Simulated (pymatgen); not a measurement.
# Ba₂In₂O₅: powder lines when the lattice is scaled

Ba₂In₂O₅, orthorhombic, space group Pmm2 (No. 25), a = 4.176 Å, b = 8.728 Å and c = 4.318 Å (computed by DFT). Kinematic patterns for Cu Kα₁ radiation (1.5406 Å), computed for this cell and for copies with all axes scaled by −1.0 % and +0.5 %.

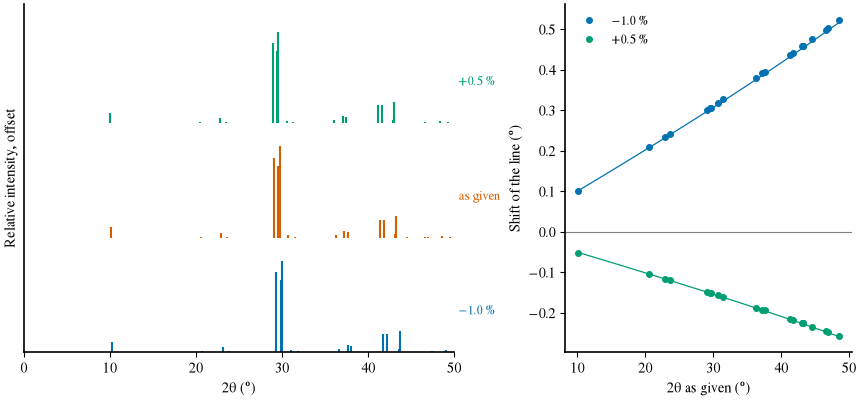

When every axis shrinks by 1.0 %, (010) at 10.13° moves by 0.10° and (112) at 48.57° by 0.52°. Differentiating Bragg's law gives Δ(2θ) = −2 tan θ · Δd/d (the curves on the right), so the same strain shifts lines at high angles most. That's why lattice constants are best taken from them. Whether Ba₂In₂O₅ takes this structure at room conditions isn't tested here.

Run times and hardware (pymatgen, X-ray powder pattern, Ba2In2O5): 3 runs, 2.1 to 2.8 s each, on 1 thread of AMD EPYC 7R43 (Zen 3), shared host.
